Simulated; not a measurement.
# The vacancy V_Rb in Rb2SiF6 (Fm-3m) at charge +1, part 2 of 2

One charge state (+1) of a vacancy in Rb2SiF6 (Fm-3m), run in a cell of 36 host atoms with 1 Rb taken out.

Plane-wave PAW DFT, PBEsol; relaxation and single points of a defect supercell at fixed charge in a uniform background.

So far: Set-up; Geometry, PBEsol.

### 2. Geometry, PBEsol (continued)

Level of this step: plane-wave PAW DFT, PBEsol; relaxation of all atoms of a defect supercell at fixed charge in a uniform background; PAW set soft_1.

The steps of the relaxation:

```
step  energy less that of the first step (eV)  largest force component (eV/Å)
   1                                   0.0000                          1.3640
   2                                  -0.2290                          0.8682
   3                                  -0.3900                          0.0526
   4                                  -0.3911                          0.0014
```

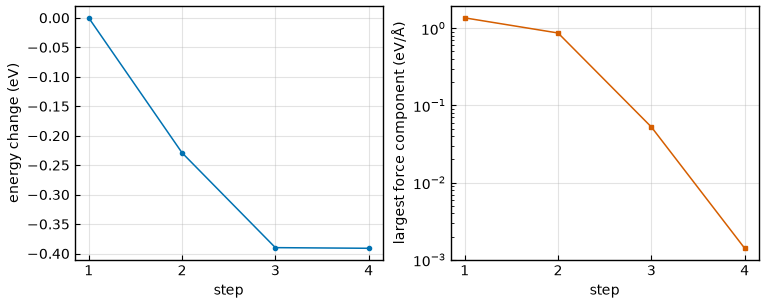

Energy and largest force along the relaxation.

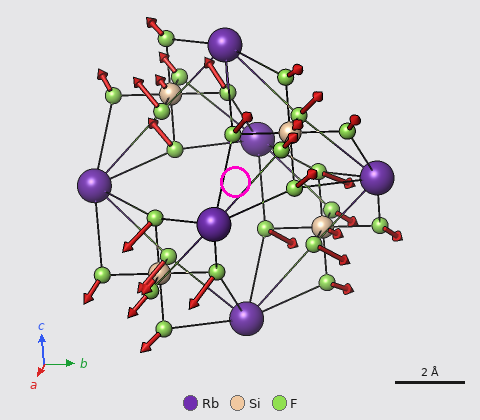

Displacements in the relaxation from the typed sites near the centre, exaggerated, the mean shift taken out; the longest in the cell stands for 0.08 Å. A ring marks the centre wherever it is empty.

The atoms that moved most (Å, from the sites as typed, ahead of the random displacement, the mean shift of all atoms taken out):

```
atom      dx      dy      dz  length
 F19  -0.047   0.046  -0.038   0.076
 F16   0.046  -0.046  -0.038   0.075
 F35  -0.040   0.046  -0.044   0.075
 F14  -0.046   0.039  -0.044   0.075
 F31   0.037   0.045   0.047   0.075
 F30   0.040  -0.045  -0.044   0.074
 F24   0.046  -0.039  -0.044   0.074
 F34  -0.037  -0.045   0.044   0.073
```

Final coordinates:

```xyz
35
Lattice="8.4193 0.0000 0.0000 0.0000 8.4193 0.0000 0.0000 0.0000 8.4193" Properties=species:S:1:pos:R:3 pbc="T T T"
Rb    2.1088    2.1004    6.3112
Rb    2.1073    6.3102    2.1030
Rb    6.3169    6.3111    6.3123
Rb    2.1082    2.1007    2.1028
Rb    2.1083    6.3108    6.3100
Rb    6.3166    2.1006    6.3148
Rb    6.3168    6.3104    2.1017
Si    0.0242   -0.0239   -0.0223
Si    0.0207    4.2242    4.2277
Si    4.1944   -0.0232    4.2259
Si    4.1911    4.2264   -0.0224
F     0.0441    2.5367    4.2528
F     0.0357    6.6849   -0.0351
F     4.1665    2.5388   -0.0462
F     4.1814    6.6856    4.2378
F     0.0490   -0.0496    1.6653
F     0.0343    4.2364    5.9381
F     4.1825   -0.0351    5.9364
F     4.1659    4.2520    1.6652
F     0.0356   -0.0346    6.6865
F     0.0439    4.2487    2.5401
F     4.1696   -0.0483    2.5383
F     4.1800    4.2373    6.6865
F     0.0489    1.6637   -0.0461
F     0.0341    5.9347    4.2391
F     4.1708    1.6643    4.2505
F     4.1794    5.9368   -0.0350
F     2.4839   -0.0341    4.2377
F     2.4807    4.2381   -0.0348
F     6.7558   -0.0485   -0.0468
F     6.7525    4.2505    4.2541
F     1.7345   -0.0358   -0.0344
F     1.7312    4.2347    4.2378
F     5.8820   -0.0492    4.2507
F     5.8788    4.2512   -0.0465
```

The largest force component ends at 0.0014 eV/Å, within the tolerance of 0.02 eV/Å. The energy fell by 0.39 eV, counted from the randomly displaced start.

The atoms nearest to the centre after the run:

```
atom  distance (Å)
 F26         3.065
 F21         3.066
 F31         3.068
 F12         3.069
 F19         3.069
 F22         3.070
 F35         3.070
 F14         3.071
 F34         3.071
 F24         3.076
 F30         3.076
 F16         3.078
```

### 3. Single point on the relaxed structure

This run also reports how far each state near the gap is spread, and the spin density at the nuclei.

qp1_M2.point/input.yaml reads:

```yaml
crystal:
  checkpoint: "../qp1_M2.relax_smeared.run"
  host: checkpoint
total_charge: 1
basis:
  ecutwfc: 420
  xc_grid: 2
hamiltonian:
  xc: pbesol
  pseudopotentials: { kind: paw, paw: { folder: soft_1 }, xc_functional: pbe }
kpoints:
  mp_grid: { grid: [1, 1, 1] }
magnetization:
  spin_polarized: true
  initial_magnetization: 2
  spin_locking: { lock_magnetization: hard }
scf:
  occupations: { method: fermi_dirac, width: 0.01 }
  max_iter: 60
output:
  forces: true
  eigenvalues: true
  charged_corrections:
    epsilon: 1.95
    static_epsilon: 5.55
    defect_position: [0.75, 0.25, 0.25]
  eigenstates: { localisation: true }
  populations: true
  efg: {}
checkpoint:
  read: "../qp1_M2.relax_smeared.run"
  write: "../qp1_M2.point.run"
  compress: false
  write_wavefunctions: false
  write_every: 100000
```

Started as:

```
> dft run input.yaml --threads 4 --pin off --max-ram 15073MiB --backend cpu --events-out ev --progress --plain --runs-dir out
```

Numbers of over 12 decimals in the logs are rounded to 6 here.

Log:

```text
[...]
crystal.checkpoint: the structure is that of <dir>, a `relax` run, at its step 4: its result, under pbesol at a charge of 1 e; 35 atoms read, 0 with a starting moment; crystal.structure_sha256 for this input is
Rb: output.efg is read without spin–orbit coupling, which moves field gradients at and beside such atoms by some per cent and up to a factor of two; PAW files take it under magnetization.noncollinear and magnetization.spin_orbit
[...]
Crystal: 35 atoms, lattice volume = 596.789 Å³
Basis set: ecut = 420 eV, 11633 PW (Γ), exchange–correlation on 120×120×120 points (8 copies of the dense FFT grid, shifted against one another)
Bands: 159, of which v1, the nominal top of the filled ones, is band 123 counted from 1 (122 counted from 0)
Symmetry: 1 space group operations
[...]
k-points: 1
[...]
Stability of the state it starts from, as read at its close in the collinear treatment: not read negative (Ritz values of 1 − χ₀K, real part plus size of imaginary part, from 0.93 to 1.1, by its mixing steps under no symmetry); [...]
Starting moments: Σ|m| = 2 μB on 35 of 35 sites; this step starts from the density that it was given
[...]
SCF iter   1: F=—  HF=-44256.578837 eV  |F-HF|=—  |Δ(HF+E_count)|=         —  Δρ=3.35e-6 (↑2.27e-6 ↓3.35e-6)  dr2=7.35e-8  dr2_m=1.28e-8  M=2.000 μB ∫|m|=2.145 μB  β_m=0.30  ethr=9.43e-11  ⟨swp⟩=3.0  Hψ=518  notcnv=0
[...]
SCF iter   4: F=-44256.578837 eV  HF=-44256.578837 eV  |F-HF|=3.58e-8  |Δ(HF+E_count)|=   8.69e-9  Δρ=2.90e-6 (↑1.57e-6 ↓2.90e-6)  dr2=6.01e-8  dr2_m=1.00e-8  M=2.000 μB ∫|m|=2.145 μB  ethr=2.99e-11  ⟨swp⟩=2.0  Hψ=703  notcnv=0
SCF 1 converged in 4 iterations: F = -44256.578837 eV  dr2 = 6.01e-8
[...]
SCF converged after 4 iterations
[...]
Magnetization: 2.0000 μB (124.0000 up, 122.0000 down)
Absolute magnetization: 2.1454 μB (∫|ρ↑−ρ↓|, with the PAW one-centre terms)
[...]
Per-site moments (μB) at R_I (Å): [(-0.000621074, 1.215116), (-0.000616197, 1.214329), (-0.000614637, 1.214744), [... 32 left out ...]
Free energy (F): -44256.578837 eV
[...]
Internal energy: -44256.544761 eV  (E = F + TS)
E sigma→0 (E₀):  -44256.561799 eV
Entropy (-TS):   -0.034076 eV (-0.974 meV/atom)
Fermi energy:    -0.102242 (↑ 3.612692, ↓ -0.102242) eV
[...]
--- Forces (eV/Å), atoms counted from 1 ---
  atom   1  Rb    -0.00111712     0.00060975     0.00017477
  atom   2  Rb    -0.00049318    -0.00027216    -0.00008867
  [... 9 atoms left out ...]
  atom  12  F      0.00045348     0.00036972    -0.00079393
  [... 1 atom left out ...]
  atom  14  F      0.00105714     0.00003315     0.00035844
  [... 4 atoms left out ...]
  atom  19  F      0.00059334    -0.00099239     0.00040897
  [... 1 atom left out ...]
  atom  21  F      0.00045304    -0.00045221    -0.00039637
  atom  22  F      0.00027860     0.00082358    -0.00018933
  [... 1 atom left out ...]
  atom  24  F     -0.00046052    -0.00041341     0.00067206
  [... 1 atom left out ...]
  atom  26  F     -0.00042593    -0.00003532    -0.00003434
  [... 4 atoms left out ...]
  atom  31  F      0.00026342    -0.00080165    -0.00111574
  [... 2 atoms left out ...]
  atom  34  F     -0.00080670     0.00113801    -0.00030421
  atom  35  F     -0.00000162    -0.00090191     0.00013105
  max |Σ_I F_I| component: 4.96e-5 eV/Å
--- PAW observables at the nuclei: V_zz in 10²¹ V/m², potentials from the cell's mean, atoms counted from 1 ---
  [... 22 lines on atoms farther from the defect left out ...]
  atom  12  F  V_zz =    +8.731779   η = 0.2207   by run symmetry: allowed
            electrostatic potential = -733.895588 V   contact ρ = 3116.936392 e/Å³   contact ρ_s (e/Å³): all electrons +0.009964, valence +0.177417
  [... 2 lines on atoms farther from the defect left out ...]
  atom  14  F  V_zz =    +8.745449   η = 0.2182   by run symmetry: allowed
[...]
atom  19  F  V_zz =    +8.747192   η = 0.2151   by run symmetry: allowed
[...]
atom  21  F  V_zz =    +8.729729   η = 0.2224   by run symmetry: allowed
[...]
atom  22  F  V_zz =    +8.739593   η = 0.2217   by run symmetry: allowed
[...]
atom  24  F  V_zz =    +8.734909   η = 0.2209   by run symmetry: allowed
[...]
atom  26  F  V_zz =    +8.740032   η = 0.2186   by run symmetry: allowed
[...]
atom  31  F  V_zz =    +8.741284   η = 0.2159   by run symmetry: allowed
[...]
atom  34  F  V_zz =    +8.738511   η = 0.2178   by run symmetry: allowed
[...]
atom  35  F  V_zz =    +8.741255   η = 0.2196   by run symmetry: allowed
[...]
--- Charged-cell corrections in eV (Makov–Payne, q = +1.000 e, ε = 1.950 of the electrons, 5.550 with the ions) ---
[...]
E_corr1          = +1.244281  (monopole, q²α_M/2εL)
  F Makov-Payne    = n/a  (the rows are of the electrons' constant alone; dft place-levels tells what screens the charge)
[...]
--- Band table (eV) ---
[...]
--- Löwdin populations: 35 sites ---
  site symbol       q [e]    m [muB]
     0     Rb      8.1008    -0.0013
     1     Rb      8.1008    -0.0013
  [... 9 atoms left out ...]
    11      F      7.4503     0.0964
  [... 1 atom left out ...]
    13      F      7.4508     0.0958
  [... 4 atoms left out ...]
    18      F      7.4509     0.0957
  [... 1 atom left out ...]
    20      F      7.4503     0.0964
    21      F      7.4506     0.0960
  [... 1 atom left out ...]
    23      F      7.4505     0.0962
  [... 1 atom left out ...]
    25      F      7.4506     0.0960
  [... 4 atoms left out ...]
    30      F      7.4506     0.0960
  [... 2 atoms left out ...]
    33      F      7.4506     0.0961
    34      F      7.4507     0.0959
  spilling = 0.006025 (of n_electrons = 246.000000)
```

It took 6.8 s on 4 threads of Arm Neoverse V2, shared host; peak memory 0.84 GiB.

States next to the filling edge at the first k-point, on the run's own zero (eigenstates.tsv). The participation number counts the atoms that a state is spread over, of 35; bands count from 0.

```
spin  band  energy (eV)  occupation  participation  largest share on  share
down   118       -0.149        0.99           24.3               F22   0.04
down   119       -0.108        0.63           21.2               F34   0.07
down   120       -0.108        0.63           21.2               F26   0.07
down   121       -0.106        0.58           20.5               F16   0.09
down   122       -0.105        0.58           16.7               F24   0.08
down   123       -0.105        0.58           20.4               F21   0.09
down   124        7.527        0.00           33.9               F13   0.03
down   125        9.822        0.00           23.6               Rb4   0.09
down   126        9.822        0.00           23.6               Rb6   0.09
down   127        9.972        0.00           28.8               Rb5   0.08
down   128       10.155        0.00           20.2               F25   0.09
  up   118       -0.311        1.00           21.5               F24   0.07
  up   119       -0.311        1.00           21.6               F35   0.06
  up   120       -0.298        1.00           23.9               F21   0.05
  up   121       -0.296        1.00           19.1               F19   0.08
  up   122       -0.296        1.00           16.4               F12   0.07
  up   123       -0.295        1.00           19.1               F22   0.07
  up   124        7.507        0.00           33.9               F13   0.03
  up   125        9.798        0.00           23.8               Rb4   0.08
  up   126        9.798        0.00           23.8               Rb6   0.09
  up   127        9.937        0.00           28.9               Rb5   0.08
  up   128       10.139        0.00           20.2               F25   0.09
```

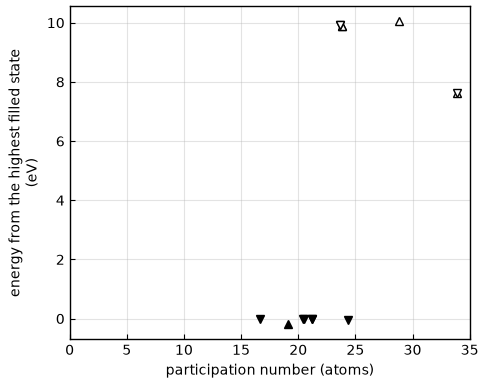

States next to the filling edge at the first k-point: energy against spread. Filled marks are occupied, open marks empty; triangles up and down are the spins.

Valence electrons by atom (Löwdin), nearest atoms first, with the excess over far atoms of the same element, which can also hold differences between inequivalent host sites (the log counts sites from 0):

```
atom  distance from the centre (Å)  electrons  excess
 F26                          3.06      7.451  -0.029
 F21                          3.07      7.450  -0.029
 F31                          3.07      7.451  -0.029
 F12                          3.07      7.450  -0.029
 F19                          3.07      7.451  -0.029
 F22                          3.07      7.451  -0.029
 F35                          3.07      7.451  -0.029
 F14                          3.07      7.451  -0.029
```

The largest moments in the atoms' spheres: F21 0.08, F12 0.08, F24 0.08, F34 0.08, F26 0.08, F22 0.08 μB.

Isotropic hyperfine couplings from the contact spin densities (Fermi contact term with core polarisation, no dipolar part), the largest:

```
atom  isotope  distance from the centre (Å)  contact spin density (e/Å³)  A (MHz)
 Si9     29Si                          3.68                       -0.108      7.1
 Si8     29Si                          3.69                       -0.107      7.1
Si10     29Si                          3.68                       -0.107      7.1
Si11     29Si                          3.68                       -0.107      7.1
 F21      19F                          3.07                      0.00998      3.1
 F35      19F                          3.07                      0.00998      3.1
 F24      19F                          3.08                      0.00997      3.1
 F12      19F                          3.07                      0.00996      3.1
 F26      19F                          3.06                      0.00996      3.1
 F14      19F                          3.07                      0.00994      3.1
```

### 4. A series in k-mesh

qp1_M2.s0/input.yaml, as its differences from qp1_M2.point/input.yaml of step 3:

```diff
@@ -11,3 +11,3 @@
 kpoints:
-  mp_grid: { grid: [1, 1, 1] }
+  mp_grid: { grid: [1, 1, 1], shift: [0.25, 0.25, 0.25] }
 magnetization:
@@ -26,8 +26,5 @@
     defect_position: [0.75, 0.25, 0.25]
-  eigenstates: { localisation: true }
-  populations: true
-  efg: {}
 checkpoint:
   read: "../qp1_M2.relax_smeared.run"
-  write: "../qp1_M2.point.run"
+  write: "../qp1_M2.s0.run"
   compress: false
```

Single points on the same structure, on Arm Neoverse V2, shared host:

```
            setting  threads  energy less the last (eV)  largest force (eV/Å)  SCF cycles     time  peak memory (GiB)
1x1x1 quarter point        4                     0.0047                 0.014          21     15 s                1.2
  1x1x1 zone corner        4                     0.0617                 0.020          28     10 s                1.1
        2x2x2 Gamma        4                    -0.0026                 0.007          15     39 s                2.5
      2x2x2 shifted        4                     0.0046                 0.010          19     51 s                2.1
        3x3x3 Gamma        4                     0.0000                 0.008          22  3.2 min                3.1
```

From the caveats of place-levels on the PBEsol run of this state at the zone centre alone, each cut to its opening words:

- charge +1 (2 μB): it parts from the run at its places by a charge that spreads by about 4.1 Å along one vector (1.5 Å or more is wide), by its potential at epsilon 1.95, taken [...]
- charge +1 (2 μB): its only k-point is the zone centre, where a defect's energies can be off by tenths of an eV or more
- charge +1 (2 μB): a band-filling correction moves a carrier to the host's band edge, which changes its energy by -0.153 eV
- charge +1 (2 μB): its alignment with the host at atomic sites is doubtful: the mean over the far sites moves by +0.2236 eV from their farther parts to their nearer, more than [...]

### 5. Summary of results

```
charge                                                                 : +1
total moment                                                           : 2.00 μB, locked in the input
energy gained in the first finished relaxation of this state as set up : 0.39 eV, from the randomly displaced start
largest displacement from the ideal sites                              : 0.08 Å
atoms nearest to the centre                                            : F 3.06, F 3.07, F 3.07, F 3.07, F 3.07, F 3.07, F 3.07, F 3.07, F 3.07, F 3.08, F 3.08, F 3.08 Å
states at the filling edge                                             : filled in part
largest moment in an atom's sphere                                     : 0.08 μB on F21; 11 others come within a tenth of that
```

What this shows: At charge +1 the cell relaxes by 0.39 eV from its start (a figure that depends in part on that start) in its first finished relaxation; after the last one (PBEsol) atoms stand up to 0.08 Å from the ideal sites. place-levels (PBEsol) holds charge +1 at 2 μB (lowest) and 0 μB (0.08 eV over the lowest), and puts (+1/0) at 0.00 eV (with band filling) above the valence top, with a gap of 7.26 eV. The energy fell by 0.391 eV from the randomly displaced start; against the sites as typed, F19 ends farthest off, by 0.08 Å, once the mean shift is taken out. Against a neutral run at the same places, place-levels reads the difference in charge as wide (4.07 Å where it is widest against the cell, wide from 1.46 Å); the carrier so read can be that of either run. Under PBEsol at the zone centre alone, some levels at the filling edge are filled in part, under a smearing of 0.01 eV. Under PBEsol at the zone centre alone, the place-levels run that reads this state adds a band-filling term of -0.15 eV, which it does where it finds carriers beyond a band edge of the host. Under PBEsol the spin or a carrier reads as spread out; as far as it is, those hyperfine couplings shrink as the cell grows and aren't those of a centre alone. Fixed occupations did not converge here, and a width of 0.01 eV did. What this leaves open: sampling at the zone centre alone can move energies of charged and open-shell states by tenths of an eV or more in cells of this size; the images are only 8.4 Å apart; PBEsol makes the gap too small and tends to spread out bound carriers.

[Logs are printed without paths, hosts, clocks, repeated set-up lines and the standing remarks that a program may print on its own settings, such as how far it seeks lower states.]

[Hosts, paths, dates, database ids (printed as entryN), source tags and the programs' standing remarks are cut or masked in the printed files.]

[A defect's name tells the site on which it was built; relaxed atoms can leave that site.]

[For some hosts the program warned that the k-mesh of the response run may be too coarse for force constants and the static dielectric constant; such warnings are not shown here.]
